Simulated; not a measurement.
# Dielectric function of CdS

Hawleyite (CdS), space group F4̄3m (No. 216), with a = 5.833 Å. The response was computed with PBE, for independent particles, on a mesh of 8 × 8 × 8 k-points, with Gaussian lines of 0.47 eV full width.

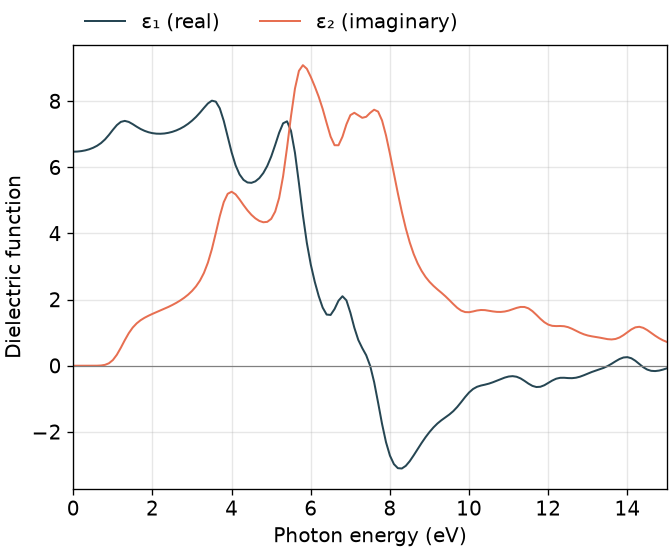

The curve of ε₁ starts from ε∞ = 6.47, which gives a refractive index of 2.54 for light well below the gap. ε₂ is largest at 5.8 eV, where it reaches 9.09, with further clear peaks at 4.0 and 7.6 eV. ε₁ first turns negative at 7.5 eV. The smallest vertical gap on the mesh is 1.15 eV.

Weak waves in the curves can still stem from the k-mesh. Excitons are missing, so measured absorption is stronger near its onset. Local fields are left out too. The gap of PBE is as a rule too small: direct transitions that show just above it here may need more energy in the real crystal.

Run time: 2.2 s on 16 threads of Arm Neoverse V2, shared host (SCF and optical response, PBE, CdS, 2 atoms, k-mesh 7×7×7, cutoff 420 eV, dense mesh 8×8×8).
